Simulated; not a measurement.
# Monte Carlo simulation of the spins in EuS

EuS in the cubic space group Fm3̄m; a = 5.957 Å. Classical Heisenberg spins (512 of them), simulated by Monte Carlo with exchange couplings computed with PBEsol with a Hubbard term (U − J = 6.0 eV on Eu, a chosen value on which the result depends).

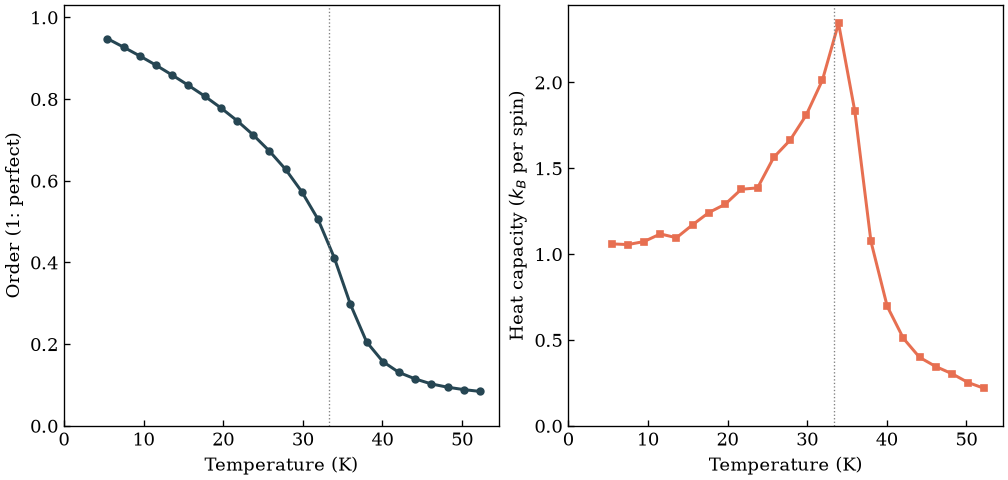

The heat capacity peaks near 33 K, where the ferromagnetic order breaks down; the grid of temperatures makes this uncertain by some 2 K. Mean-field theory with the same couplings puts the transition at 45 K, about 30 % higher, because it leaves out the fluctuations of neighbouring spins. The measured transition lies at 16.5 K. Above the peak a little order remains because the simulated piece of crystal is finite, and the scatter of the points is statistical. Towards low temperature the heat capacity tends to one k_B per spin, not to zero: the spins are classical vectors.

Cost of the run (SCF, exchange couplings and bands, from a saved state, PBEsol+U, spin-polarised, EuS, 2 atoms, k-mesh 10×10×10, cutoff 420 eV): 54 s of wall time on 4 threads of Arm Neoverse V2, shared host. The earlier runs whose files it reads are not counted.
